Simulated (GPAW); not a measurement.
CaF2 (Fluorite), treated twice.

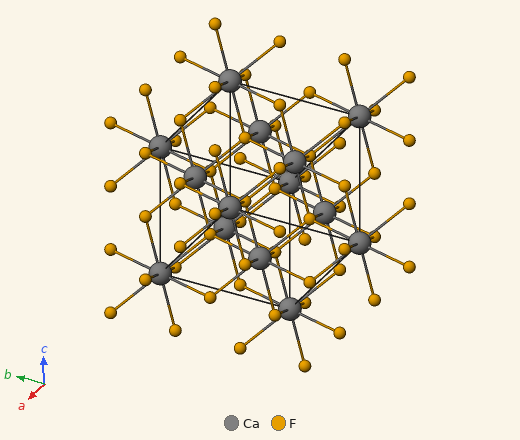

The structure (calcium grey, fluorine orange). Some periodic images of atoms are drawn too.

It takes space group Fm-3m (No. 225, cubic). The conventional cell has a = 5.462 Å, b = 5.462 Å, c = 5.462 Å, α = 90.00°, β = 90.00°, γ = 90.00°. Nearest to Ca lie 8 F at 2.37 Å. F has 4 Ca at 2.37 Å nearest. Farther neighbours and most contacts between anions are not listed.

```xyz
3
Lattice="0.0000 2.7310 2.7310 2.7310 0.0000 2.7310 2.7310 2.7310 0.0000" Properties=species:S:1:pos:R:3 pbc="T T T"
Ca    0.0000    0.0000    0.0000
F     1.3655    1.3655    1.3655
F     4.0965    4.0965    4.0965
```

The cell and positions come from the Crystallography Open Database and are kept as given unless a step says otherwise.

The first (GPAW, G0W0 on LDA, PAW, 6×6×6 mesh, 214 bands, screening to 175 eV, Godby-Needs plasmon pole) moved the gap on the mesh from 6.90 eV to 10.38 eV.

Q: What gap does the second give (GPAW, G0W0 with rALDA vertex on LDA, PAW, 6×6×6 mesh, 99 bands, screening to 105 eV, Godby-Needs plasmon pole)?

10.48 eV, that is +0.10 eV from the first. 

These stock PAW sets were not made for GW.

In the G0W0 with rALDA vertex run levels were corrected at 2 k points alone, so a gap called «on the mesh» is the least over those, and an edge elsewhere would be missed.

Measured cost of this study's runs, whether or not they are used above (GPAW, LDA, CaF2, 3 atoms, k-mesh 6×6×6, cutoff 600 eV), all on 12 MPI ranks of Arm Neoverse V1, shared host:

| run | bands | screening cutoff | frequencies | wall time |
| --- | --- | --- | --- | --- |
| states at fixed density | 224 | – | – | 11 s |
| GW | 214 | 175 eV | plasmon pole | 8 min |
| GW | 99 | 105 eV | plasmon pole | 97 s |

Each time is that of one step. Some steps read the files of earlier runs, which need not all be listed here.

[Paths, hosts, dates, memory and timing lines, banners, echoed tables and standing remarks are left out of the program output.]

[Logs are printed without paths, hosts, clocks, repeated set-up lines and the standing remarks that a program may print on its own settings, such as how far it seeks lower states.]

[Runs of the session that timed out or met a known fault of the program may be left out.]

[Hosts, paths, dates, database ids (printed as entryN), source tags and the programs' standing remarks are cut or masked in the printed files.]
